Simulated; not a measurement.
# Ca: phonon dispersion

Calcium (Ca, space group Fm3̄m, No. 225); a = 5.588 Å. Frequencies computed with PBEsol by linear response on a 4 × 4 × 4 mesh of wavevectors (a plane-wave cutoff of 420 eV and 16 × 16 × 16 k-points). The density of states is smoothed a little.

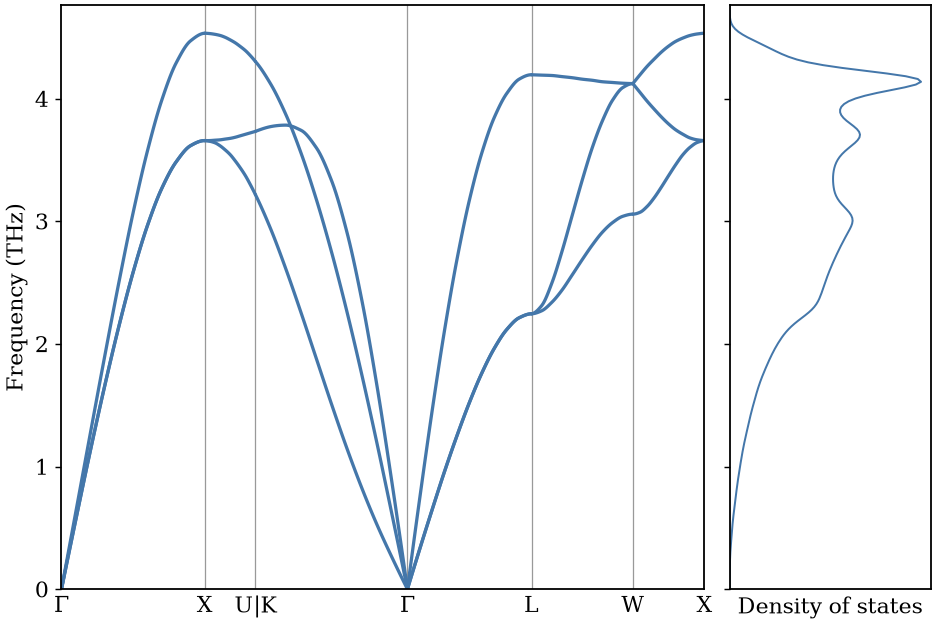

The highest frequency on these lines is 4.53 THz, at X. Along Γ–X, for example, the two lowest branches coincide: they are the transverse acoustic pair, which reaches 3.66 THz at X. With these modes the heat capacity at 300 K is 98 % of the Dulong–Petit value.

| point | frequencies (THz) |
| --- | --- |
| Γ | 0.00 (3×) |
| X | 3.66 (2×), 4.53 |
| U, K | 3.22, 3.73, 4.30 |
| L | 2.25 (2×), 4.19 |
| W | 3.06, 4.12 (2×) |

Cost of the run (DFPT phonons, PBEsol, Ca, 1 atom, k-mesh 16×16×16, cutoff 420 eV, q-mesh 4×4×4): 3.2 min of wall time on 4 threads of Intel Xeon at 2.70GHz, shared host.
